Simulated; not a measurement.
# Spin waves in AlFe

AlFe (space group Pm3̄m, No. 221), with a = 2.910 Å. Magnons computed with PBEsol, from exchange couplings between the atomic moments.

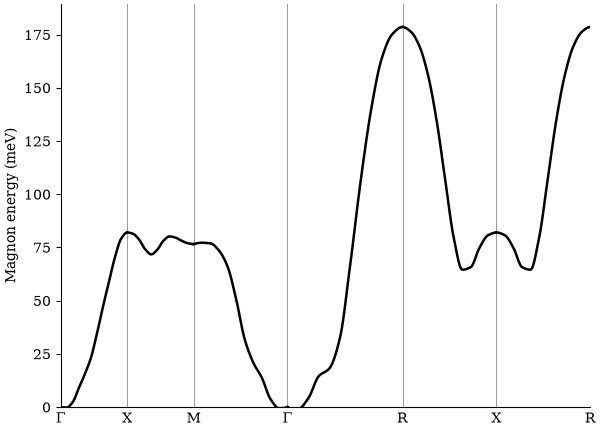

The order computed is ferromagnetic, with moments of 0.75 μB on Fe. It is the lowest of the few orders that were tried for this material, which needn't be the order found in nature. The one branch reaches up to 178.6 meV, at R. The calculation is adiabatic: no gap from magnetic anisotropy, and no damping, which in a metal can wash out the upper branches.

Run time: 47 s on 4 threads of Arm Neoverse V1, shared host (SCF, exchange couplings and bands, from a saved state, PBEsol, spin-polarised, AlFe, 2 atoms, k-mesh 14×14×14, cutoff 420 eV). The earlier runs whose files it reads are not counted.
